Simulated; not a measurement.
# VBiO4: guest atoms put in, part 2 of 3

This session takes VBiO4 and sets out to relax the crystal, put Ca on empty sites and find the uptake energy and the swelling and put Li on empty sites and find the uptake energy and the swelling.

DFT r2SCAN, scalar-relativistic, plane waves, PAW.

## (5) A first look at the start

The input, input.yaml:

```yaml
crystal:
  lattice:
    - [3.9828672342, -6.3930405419, -0.0403013362]
    - [3.9828672342, 6.3930405419, -0.0403013362]
    - [-3.9425665255, 0.0, 4.0234845479]
  atoms:
    - { symbol: V, position: [0.8749714539, 0.1250285461, 0.75], spin: 2.0 }
    - { symbol: V, position: [0.1250285461, 0.8749714539, 0.25], spin: 2.0 }
    - { symbol: Bi, position: [0.3749863486, 0.6250136514, 0.75] }
    - { symbol: Bi, position: [0.6250136514, 0.3749863486, 0.25] }
    - { symbol: O, position: [0.9354168698, 0.3428710396, 0.6401419312] }
    - { symbol: O, position: [0.6571289604, 0.0645831302, 0.8598580688] }
    - { symbol: O, position: [0.0645831302, 0.6571289604, 0.3598580688] }
    - { symbol: O, position: [0.3428710396, 0.9354168698, 0.1401419312] }
    - { symbol: O, position: [0.7973814185, 0.7047448095, 0.8619944764] }
    - { symbol: O, position: [0.2952551905, 0.2026185815, 0.6380055236] }
    - { symbol: O, position: [0.2026185815, 0.2952551905, 0.1380055236] }
    - { symbol: O, position: [0.7047448095, 0.7973814185, 0.3619944764] }
    - { symbol: Ca, position: [0.1041095745, 0.8957762412, 0.7499429078] }
    - { symbol: Ca, position: [0.3541095745, 0.6457762412, 0.2499429078] }
    - { symbol: Ca, position: [0.8955478725, 0.1043379432, 0.2499429078] }
    - { symbol: Ca, position: [0.6455478725, 0.3543379432, 0.7499429078] }
basis:
  ecutwfc: 500
kpoints:
  mp_grid: { grid: [4, 4, 4] }
hamiltonian:
  xc: r2scan
scf:
  occupations: { method: gaussian, width: 0.1 }
  lower_state_search: "off"
output:
  forces: true
  stress: true
  eigenvalues: true
  populations: true
magnetization:
  spin_polarized: true
```

Run with:

```console
$ dft run input.yaml --threads 2 --pin off --max-ram 5120MiB --backend cpu --events-out ev --progress --plain --runs-dir out
```

Output:

```text
Warning: RAYON_NUM_THREADS=2 ignored (pool sized by the plan → 2); use --threads N
Engine: dft, x86_64-unknown-linux-gnu
Pseudopotentials: kind: paw
Pseudopotential: V, paw, valence charge 13, recommended cutoff 500 eV (meta_gga), V.paw
Pseudopotential: Bi, paw, valence charge 15, recommended cutoff 500 eV (meta_gga), Bi.paw
Pseudopotential: O, paw, valence charge 6, recommended cutoff 500 eV (meta_gga), O.paw
Pseudopotential: Ca, paw, valence charge 10, recommended cutoff 500 eV (meta_gga), Ca.paw
Functional definition: r2SCAN
  parameter k0 = 0.174
  parameter k1 = 0.065
  parameter a1 = 4.9479
  exchange = r2scan_x(k0 = k0, k1 = k1, a1 = a1)
  correlation = r2scan_c
Crystal: 16 atoms, lattice volume = 202.865 Å³
Basis set: ecut = 500 eV, 5143 PW (Γ), exchange–correlation on 240×240×180 points (64 copies of the dense FFT grid, shifted against one another)
Bands: 90, of which v1, the nominal top of the filled ones, is band 72 counted from 1 (71 counted from 0)
Symmetry: 1 space group operations
Space group: P1 (ITA 1), of the structure as read, at distance tolerance 5.9e-5 Å
Magnetic group: BNS 1.1 (UNI 1), of the structure as read, at distance tolerance 5.9e-5 Å
k-points: 36 of 64 (time reversal used)
Non-local potential: V, projectors of the file, l = 0: 3, l = 1: 2, l = 2: 3, l = 3: 1
Non-local potential: Bi, projectors of the file, l = 0: 2, l = 1: 2, l = 2: 2, l = 3: 2
Non-local potential: O, projectors of the file, l = 0: 2, l = 1: 2, l = 2: 1
Non-local potential: Ca, projectors of the file, l = 0: 3, l = 1: 2, l = 2: 2
PAW form: soft (Blöchl's): semilocal exchange-correlation on the pseudo side does not see the compensation charge
PAW frozen core: V, regenerated for the run's functional (the file was generated under x = pbe(κ = 0.804, μ = 0.2195149727645171), c = pbe(β = 0.06672455060314922))
PAW frozen core: Bi, regenerated for the run's functional (the file was generated under x = pbe(κ = 0.804, μ = 0.2195149727645171), c = pbe(β = 0.06672455060314922))
PAW frozen core: O, regenerated for the run's functional (the file was generated under x = pbe(κ = 0.804, μ = 0.2195149727645171), c = pbe(β = 0.06672455060314922))
PAW frozen core: Ca, regenerated for the run's functional (the file was generated under x = pbe(κ = 0.804, μ = 0.2195149727645171), c = pbe(β = 0.06672455060314922))
PAW one-centre angular grid: V, 590 points (default); XC on 160 Gauss nodes
PAW one-centre angular grid: Bi, 590 points (default); XC on 160 Gauss nodes
PAW one-centre angular grid: O, 302 points (default); XC on 160 Gauss nodes
PAW one-centre angular grid: Ca, 302 points (default); XC on 160 Gauss nodes
Initial density: superposition of atomic densities (chi_scale 0.1, normalization cell, long waves kept (reshape's long-wave potential 0.00 eV rms))
Starting moments: Σ|m| = 4 μB on 2 of 16 sites
Initial wavefunctions: pseudopotential atomic-orbital guess
Functional: x = r2scan, c = r2scan; τ floored in thin density (d = 2e-4 eV/Å³)
SCF iter   1: F=-42459.489123 eV  HF=-42502.729213 eV  |F-HF|=4.32e1  |Δ(HF+E_count)|=         —  Δρ=6.98e-2 (↑6.98e-2 ↓6.00e-2)  dr2=5.11e1  dr2_τ=3.75e-1  dr2_m=2.66e-1  M=4.992 μB ∫|m|=5.249 μB  β_m=1.00  ethr=3.10e-3  ⟨swp⟩=8.2  Hψ=28678  notcnv=0  defer=50
preconditioner: auto → Kerker (q_TF=auto, 2.577 Å⁻¹)  [metal: Δε(μ)=0.019 eV  Ē_g=16.072 eV  σ=0.100 eV  W_gap=0.11  n_scr=68 (ndim 8)  ℏωp=28.6 eV  f_vac=0.000  D(μ)=7.36/eV (n_scr^D=68)]
spin=Collinear: Kerker preconditioning applied to the charge; magnetization (m = ρ↑ − ρ↓) channel mixes plain (no charge-response kernel on spin).
SCF iter   2: F=-42492.651034 eV  HF=-42498.694289 eV  |F-HF|=6.04e0  |Δ(HF+E_count)|=    4.03e0  Δρ=3.92e-2 (↑3.92e-2 ↓2.68e-2)  dr2=1.01e1  dr2_τ=1.78e-1  dr2_m=4.99e-1  M=3.307 μB ∫|m|=3.960 μB  β_m=0.30  ethr=3.10e-3  ⟨swp⟩=3.0  Hψ=13761  notcnv=0  defer=733  κ⁻¹=1.0e0(r=1)
SCF iter   3: F=-42494.620748 eV  HF=-42498.092650 eV  |F-HF|=3.47e0  |Δ(HF+E_count)|=   6.02e-1  Δρ=2.32e-2 (↑2.32e-2 ↓2.07e-2)  dr2=6.17e0  dr2_τ=2.34e-2  dr2_m=9.65e-2  M=3.764 μB ∫|m|=4.322 μB  β_m=0.30  ethr=3.10e-3  ⟨swp⟩=2.3  Hψ=8615  notcnv=0  defer=719  κ⁻¹=1.9e-2(r=2)
SCF iter   4: F=-42496.761109 eV  HF=-42496.946252 eV  |F-HF|=1.85e-1  |Δ(HF+E_count)|=    1.15e0  Δρ=1.01e-2 (↑9.95e-3 ↓1.01e-2)  dr2=1.03e0  dr2_τ=2.02e-2  dr2_m=5.67e-2  M=3.649 μB ∫|m|=4.265 μB  β_m=0.30  ethr=3.10e-3  ⟨swp⟩=3.4  Hψ=12344  notcnv=0  defer=719  κ⁻¹=2.9e-3(r=3)
SCF iter   5: F=-42497.078713 eV  HF=-42496.968975 eV  |F-HF|=1.10e-1  |Δ(HF+E_count)|=   2.27e-2  Δρ=8.21e-3 (↑8.21e-3 ↓7.73e-3)  dr2=2.12e-1  dr2_τ=8.15e-3  dr2_m=5.60e-2  M=3.433 μB ∫|m|=4.145 μB  β_m=0.30  ethr=7.14e-4  ⟨swp⟩=3.1  Hψ=12113  notcnv=0  defer=723  κ⁻¹=2.0e-4(r=4)
SCF iter   6: F=-42497.102872 eV  HF=-42497.066695 eV  |F-HF|=3.62e-2  |Δ(HF+E_count)|=   9.77e-2  Δρ=4.99e-3 (↑4.76e-3 ↓4.99e-3)  dr2=4.85e-2  dr2_τ=2.38e-3  dr2_m=3.36e-2  M=3.382 μB ∫|m|=4.145 μB  β_m=0.30  ethr=1.47e-4  ⟨swp⟩=2.3  Hψ=11222  notcnv=0  defer=711  κ⁻¹=3.3e-5(r=5)
SCF iter   7: F=-42497.133514 eV  HF=-42497.096771 eV  |F-HF|=3.67e-2  |Δ(HF+E_count)|=   3.01e-2  Δρ=3.80e-3 (↑3.04e-3 ↓3.80e-3)  dr2=9.86e-3  dr2_τ=7.90e-4  dr2_m=1.96e-2  M=3.353 μB ∫|m|=4.151 μB  β_m=0.30  ethr=3.37e-5  ⟨swp⟩=2.2  Hψ=9021  notcnv=0  defer=703  κ⁻¹=4.2e-6(r=6)
SCF iter   8: F=-42497.142544 eV  HF=-42497.120126 eV  |F-HF|=2.24e-2  |Δ(HF+E_count)|=   2.34e-2  Δρ=3.03e-3 (↑3.03e-3 ↓2.71e-3)  dr2=4.03e-3  dr2_τ=4.35e-4  dr2_m=1.41e-2  M=3.302 μB ∫|m|=4.141 μB  β_m=0.30  ethr=6.85e-6  ⟨swp⟩=2.1  Hψ=11240  notcnv=0  defer=703  κ⁻¹=1.8e-6(r=7)
Error: SIGTERM received: cancelled by the caller after 8 completed SCF iterations
```

Wall time 76 s (2 threads of Intel Xeon Platinum 8375C at 2.90GHz (Ice Lake), shared host).

Time ran out before the run ended; nothing from it is used below.

## (6) Next: 1 Ca put on empty site 1 in one host cell

The empty site lies 1.81 Å from the nearest host atom; the cell of 1 host cell is widened for the start only if the site is tight.

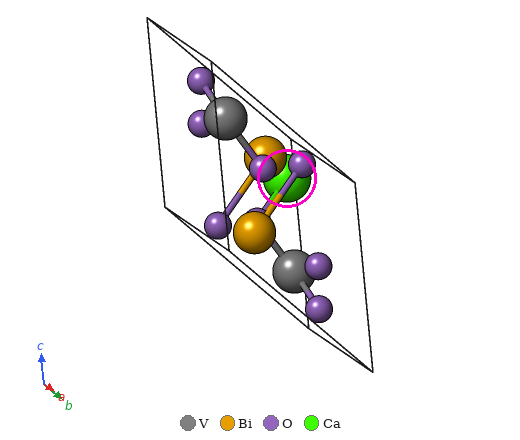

The starting cell, seen slightly off an axis (vanadium grey, bismuth amber, oxygen purple, calcium green). One cell is drawn; atoms on the faces stand again on the opposite ones. Ringed: Ca13.

## (7) Probe: one point at the start

input.yaml: that of step 5 with these lines changed.

```diff
@@ -2,5 +2,5 @@
   lattice:
-    - [3.9828672342, -6.3930405419, -0.0403013362]
-    - [3.9828672342, 6.3930405419, -0.0403013362]
-    - [-3.9425665255, 0.0, 4.0234845479]
+    - [3.8334562917, -6.1532157732, -0.0387894956]
+    - [3.8334562917, 6.1532157732, -0.0387894956]
+    - [-3.7946674, 0.0, 3.8725499113]
   atoms:
@@ -19,5 +19,2 @@
     - { symbol: Ca, position: [0.1041095745, 0.8957762412, 0.7499429078] }
-    - { symbol: Ca, position: [0.3541095745, 0.6457762412, 0.2499429078] }
-    - { symbol: Ca, position: [0.8955478725, 0.1043379432, 0.2499429078] }
-    - { symbol: Ca, position: [0.6455478725, 0.3543379432, 0.7499429078] }
 basis:
@@ -25,3 +22,3 @@
 kpoints:
-  mp_grid: { grid: [4, 4, 4] }
+  mp_grid: { grid: [6, 6, 6] }
 hamiltonian:
```

Run with:

```console
$ dft run input.yaml --threads 2 --pin off --max-ram 5120MiB --backend cpu --events-out ev --progress --plain --runs-dir out
```

Output:

```text
Warning: RAYON_NUM_THREADS=2 ignored (pool sized by the plan → 2); use --threads N
Engine: dft, x86_64-unknown-linux-gnu
Pseudopotentials: kind: paw
Pseudopotential: V, paw, valence charge 13, recommended cutoff 500 eV (meta_gga), V.paw
Pseudopotential: Bi, paw, valence charge 15, recommended cutoff 500 eV (meta_gga), Bi.paw
Pseudopotential: O, paw, valence charge 6, recommended cutoff 500 eV (meta_gga), O.paw
Pseudopotential: Ca, paw, valence charge 10, recommended cutoff 500 eV (meta_gga), Ca.paw
Functional definition: r2SCAN
  parameter k0 = 0.174
  parameter k1 = 0.065
  parameter a1 = 4.9479
  exchange = r2scan_x(k0 = k0, k1 = k1, a1 = a1)
  correlation = r2scan_c
Crystal: 13 atoms, lattice volume = 180.881 Å³
Basis set: ecut = 500 eV, 4575 PW (Γ), exchange–correlation on 216×216×160 points (64 copies of the dense FFT grid, shifted against one another)
Bands: 72, of which v1, the nominal top of the filled ones, is band 57 counted from 1 (56 counted from 0)
Symmetry: 1 space group operations
Space group: P1 (ITA 1), of the structure as read, at distance tolerance 5.7e-5 Å
Magnetic group: BNS 1.1 (UNI 1), of the structure as read, at distance tolerance 5.7e-5 Å
k-points: 112 of 216 (time reversal used)
Non-local potential: V, projectors of the file, l = 0: 3, l = 1: 2, l = 2: 3, l = 3: 1
Non-local potential: Bi, projectors of the file, l = 0: 2, l = 1: 2, l = 2: 2, l = 3: 2
Non-local potential: O, projectors of the file, l = 0: 2, l = 1: 2, l = 2: 1
Non-local potential: Ca, projectors of the file, l = 0: 3, l = 1: 2, l = 2: 2
PAW form: soft (Blöchl's): semilocal exchange-correlation on the pseudo side does not see the compensation charge
PAW frozen core: V, regenerated for the run's functional (the file was generated under x = pbe(κ = 0.804, μ = 0.2195149727645171), c = pbe(β = 0.06672455060314922))
PAW frozen core: Bi, regenerated for the run's functional (the file was generated under x = pbe(κ = 0.804, μ = 0.2195149727645171), c = pbe(β = 0.06672455060314922))
PAW frozen core: O, regenerated for the run's functional (the file was generated under x = pbe(κ = 0.804, μ = 0.2195149727645171), c = pbe(β = 0.06672455060314922))
PAW frozen core: Ca, regenerated for the run's functional (the file was generated under x = pbe(κ = 0.804, μ = 0.2195149727645171), c = pbe(β = 0.06672455060314922))
PAW one-centre angular grid: V, 590 points (default); XC on 160 Gauss nodes
PAW one-centre angular grid: Bi, 590 points (default); XC on 160 Gauss nodes
PAW one-centre angular grid: O, 302 points (default); XC on 160 Gauss nodes
PAW one-centre angular grid: Ca, 302 points (default); XC on 160 Gauss nodes
Initial density: superposition of atomic densities (chi_scale 0.1, normalization cell, long waves kept (reshape's long-wave potential 0.13 eV rms))
Starting moments: Σ|m| = 4 μB on 2 of 13 sites
Initial wavefunctions: pseudopotential atomic-orbital guess
Functional: x = r2scan, c = r2scan; τ floored in thin density (d = 2e-4 eV/Å³)
SCF iter   1: F=-37000.036466 eV  HF=-37035.502767 eV  |F-HF|=3.55e1  |Δ(HF+E_count)|=         —  Δρ=6.51e-2 (↑5.37e-2 ↓6.51e-2)  dr2=4.18e1  dr2_τ=3.96e-1  dr2_m=1.74e0  M=1.527 μB ∫|m|=3.256 μB  β_m=0.30  ethr=3.10e-3  ⟨swp⟩=10.9  Hψ=84452  notcnv=0
preconditioner: auto → Kerker (q_TF=auto, 2.526 Å⁻¹)  [metal: Δε(μ)=0.003 eV  Ē_g=14.058 eV  σ=0.100 eV  W_gap=0.02  n_scr=36 (ndim 8)  ℏωp=26.8 eV  f_vac=0.005  D(μ)=4.51/eV (n_scr^D=32)]
spin=Collinear: Kerker preconditioning applied to the charge; magnetization (m = ρ↑ − ρ↓) channel mixes plain (no charge-response kernel on spin).
SCF iter   2: F=-37019.979820 eV  HF=-37031.963636 eV  |F-HF|=1.20e1  |Δ(HF+E_count)|=    3.54e0  Δρ=4.82e-2 (↑4.82e-2 ↓3.89e-2)  dr2=1.66e1  dr2_τ=1.33e-1  dr2_m=1.65e0  M=1.000 μB ∫|m|=2.429 μB  β_m=0.30  ethr=3.10e-3  ⟨swp⟩=3.0  Hψ=33649  notcnv=0  defer=1656  κ⁻¹=1.0e0(r=1)
SCF iter   3: F=-37023.282742 eV  HF=-37030.793215 eV  |F-HF|=7.51e0  |Δ(HF+E_count)|=    1.17e0  Δρ=3.11e-2 (↑2.86e-2 ↓3.11e-2)  dr2=1.04e1  dr2_τ=4.39e-2  dr2_m=7.47e-1  M=1.149 μB ∫|m|=2.497 μB  β_m=0.30  ethr=3.10e-3  ⟨swp⟩=2.8  Hψ=25135  notcnv=0  defer=1668  κ⁻¹=7.8e-2(r=2)
Error: SIGTERM received: cancelled by the caller after 3 completed SCF iterations
```

It took 79 s on 2 threads of Intel Xeon Platinum 8375C at 2.90GHz (Ice Lake), shared host.

The run hit its time limit, so its numbers aren't used.

## (8) Next: 4 Li put on empty site 1 in one host cell

The empty site lies 1.81 Å from the nearest host atom; the cell of 1 host cell is widened for the start only if the site is tight.

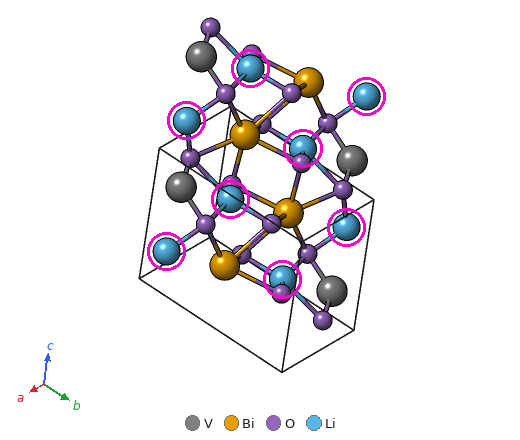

The starting cell, seen slightly off an axis (vanadium grey, bismuth amber, oxygen purple, lithium blue). 1×1×2 cells are drawn; atoms on the faces stand again on the opposite ones. Ringed: Li13, Li14, Li15, Li16.

## (9) Probe: one point at the start

input.yaml: that of step 7 with these lines changed.

```diff
@@ -2,5 +2,5 @@
   lattice:
-    - [3.8334562917, -6.1532157732, -0.0387894956]
-    - [3.8334562917, 6.1532157732, -0.0387894956]
-    - [-3.7946674, 0.0, 3.8725499113]
+    - [3.6971811976, -5.9344758178, -0.0374105723]
+    - [3.6971811976, 5.9344758178, -0.0374105723]
+    - [-3.6597712078, 0.0, 3.7348850827]
   atoms:
@@ -18,3 +18,6 @@
     - { symbol: O, position: [0.7047448095, 0.7973814185, 0.3619944764] }
-    - { symbol: Ca, position: [0.1041095745, 0.8957762412, 0.7499429078] }
+    - { symbol: Li, position: [0.1041095745, 0.8957762412, 0.7499429078] }
+    - { symbol: Li, position: [0.3541095745, 0.6457762412, 0.2499429078] }
+    - { symbol: Li, position: [0.8955478725, 0.1043379432, 0.2499429078] }
+    - { symbol: Li, position: [0.6455478725, 0.3543379432, 0.7499429078] }
 basis:
```

Run with:

```console
$ dft run input.yaml --threads 2 --pin off --max-ram 5120MiB --backend cpu --events-out ev --progress --plain --runs-dir out
```

Output:

```text
Warning: RAYON_NUM_THREADS=2 ignored (pool sized by the plan → 2); use --threads N
Engine: dft, x86_64-unknown-linux-gnu
Pseudopotentials: kind: paw
Pseudopotential: V, paw, valence charge 13, recommended cutoff 500 eV (meta_gga), V.paw
Pseudopotential: Bi, paw, valence charge 15, recommended cutoff 500 eV (meta_gga), Bi.paw
Pseudopotential: O, paw, valence charge 6, recommended cutoff 500 eV (meta_gga), O.paw
Pseudopotential: Li, paw, valence charge 3, recommended cutoff 500 eV (meta_gga), Li.paw
Functional definition: r2SCAN
  parameter k0 = 0.174
  parameter k1 = 0.065
  parameter a1 = 4.9479
  exchange = r2scan_x(k0 = k0, k1 = k1, a1 = a1)
  correlation = r2scan_c
Crystal: 16 atoms, lattice volume = 162.268 Å³
Basis set: ecut = 500 eV, 4189 PW (Γ), exchange–correlation on 216×216×160 points (64 copies of the dense FFT grid, shifted against one another)
Bands: 76, of which v1, the nominal top of the filled ones, is band 58 counted from 1 (57 counted from 0)
Symmetry: 1 space group operations
Space group: P1 (ITA 1), of the structure as read, at distance tolerance 5.5e-5 Å
Magnetic group: BNS 1.1 (UNI 1), of the structure as read, at distance tolerance 5.5e-5 Å
k-points: 112 of 216 (time reversal used)
Non-local potential: V, projectors of the file, l = 0: 3, l = 1: 2, l = 2: 3, l = 3: 1
Non-local potential: Bi, projectors of the file, l = 0: 2, l = 1: 2, l = 2: 2, l = 3: 2
Non-local potential: O, projectors of the file, l = 0: 2, l = 1: 2, l = 2: 1
Non-local potential: Li, projectors of the file, l = 0: 3, l = 1: 2, l = 2: 1
PAW form: soft (Blöchl's): semilocal exchange-correlation on the pseudo side does not see the compensation charge
PAW frozen core: V, regenerated for the run's functional (the file was generated under x = pbe(κ = 0.804, μ = 0.2195149727645171), c = pbe(β = 0.06672455060314922))
PAW frozen core: Bi, regenerated for the run's functional (the file was generated under x = pbe(κ = 0.804, μ = 0.2195149727645171), c = pbe(β = 0.06672455060314922))
PAW frozen core: O, regenerated for the run's functional (the file was generated under x = pbe(κ = 0.804, μ = 0.2195149727645171), c = pbe(β = 0.06672455060314922))
PAW one-centre angular grid: V, 590 points (default); XC on 160 Gauss nodes
PAW one-centre angular grid: Bi, 590 points (default); XC on 160 Gauss nodes
PAW one-centre angular grid: O, 302 points (default); XC on 160 Gauss nodes
PAW one-centre angular grid: Li, 302 points (default); XC on 327 of its mesh's 2665 points in the sphere
Initial density: superposition of atomic densities (chi_scale 0.1, normalization cell, long waves kept (reshape's long-wave potential 0.01 eV rms))
Starting moments: Σ|m| = 4 μB on 2 of 16 sites
Initial wavefunctions: pseudopotential atomic-orbital guess
Functional: x = r2scan, c = r2scan; τ floored in thin density (d = 2e-4 eV/Å³)
SCF iter   1: F=-35991.921819 eV  HF=-36035.684294 eV  |F-HF|=4.38e1  |Δ(HF+E_count)|=         —  Δρ=7.49e-2 (↑7.49e-2 ↓7.18e-2)  dr2=5.26e1  dr2_τ=4.61e-1  dr2_m=3.28e-1  M=4.000 μB ∫|m|=4.438 μB  β_m=1.00  ethr=3.10e-3  ⟨swp⟩=6.0  Hψ=62685  notcnv=0  defer=313
preconditioner: auto → Resta (q_TF=auto, 2.580 Å⁻¹)  ε∞=4.2  [insulator: Δε(μ)=0.152 eV  Ē_g=15.718 eV  σ=0.100 eV  W_gap=0.69  n_scr=36 (ndim 8)  ℏωp=28.0 eV  f_vac=0.000  D(μ)=0.50/eV (n_scr^D=0)  ε∞_Penn≈4.2]
spin=Collinear: Resta preconditioning applied to the charge; magnetization (m = ρ↑ − ρ↓) channel mixes plain (no charge-response kernel on spin).
SCF iter   2: F=-36028.922490 eV  HF=-36030.263862 eV  |F-HF|=1.34e0  |Δ(HF+E_count)|=    5.42e0  Δρ=3.02e-2 (↑3.02e-2 ↓2.56e-2)  dr2=4.77e0  dr2_τ=1.25e-1  dr2_m=1.21e-1  M=3.999 μB ∫|m|=4.230 μB  β_m=0.30  ethr=3.10e-3  ⟨swp⟩=3.0  Hψ=36747  notcnv=0  defer=2368  κ⁻¹=1.0e0(r=1)
preconditioner: auto → Kerker (q_TF=auto, 2.580 Å⁻¹)  [metal: Δε(μ)=0.031 eV  Ē_g=16.705 eV  σ=0.100 eV  W_gap=0.17  n_scr=36 (ndim 8)  ℏωp=28.0 eV  f_vac=0.000  D(μ)=1.40/eV (n_scr^D=2)]
spin=Collinear: Kerker preconditioning applied to the charge; magnetization (m = ρ↑ − ρ↓) channel mixes plain (no charge-response kernel on spin).
SCF iter   3: F=-36029.923848 eV  HF=-36030.481037 eV  |F-HF|=5.57e-1  |Δ(HF+E_count)|=   2.17e-1  Δρ=2.06e-2 (↑2.06e-2 ↓1.80e-2)  dr2=2.40e0  dr2_τ=2.00e-2  dr2_m=6.58e-2  M=4.000 μB ∫|m|=4.217 μB  β_m=0.30  ethr=3.10e-3  ⟨swp⟩=2.4  Hψ=22696  notcnv=0  defer=2336  κ⁻¹=1.3e-2(r=2)
```

Run time: 77 s. Hardware: 2 threads of Intel Xeon Platinum 8375C at 2.90GHz (Ice Lake), shared host.

Time ran out before the run ended; nothing from it is used below.

## (10) Next: 1 Li put on empty site 1 in one host cell

The empty site lies 1.81 Å from the nearest host atom; the cell of 1 host cell is widened for the start only if the site is tight.

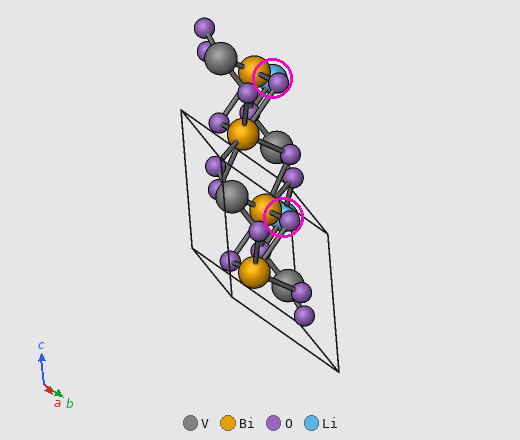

As built, seen slightly off an axis (vanadium grey, bismuth amber, oxygen purple, lithium blue). 1×1×2 cells are drawn; atoms on the faces stand again on the opposite ones. Ringed: Li13.

(Part 2 of 3 ends here.)
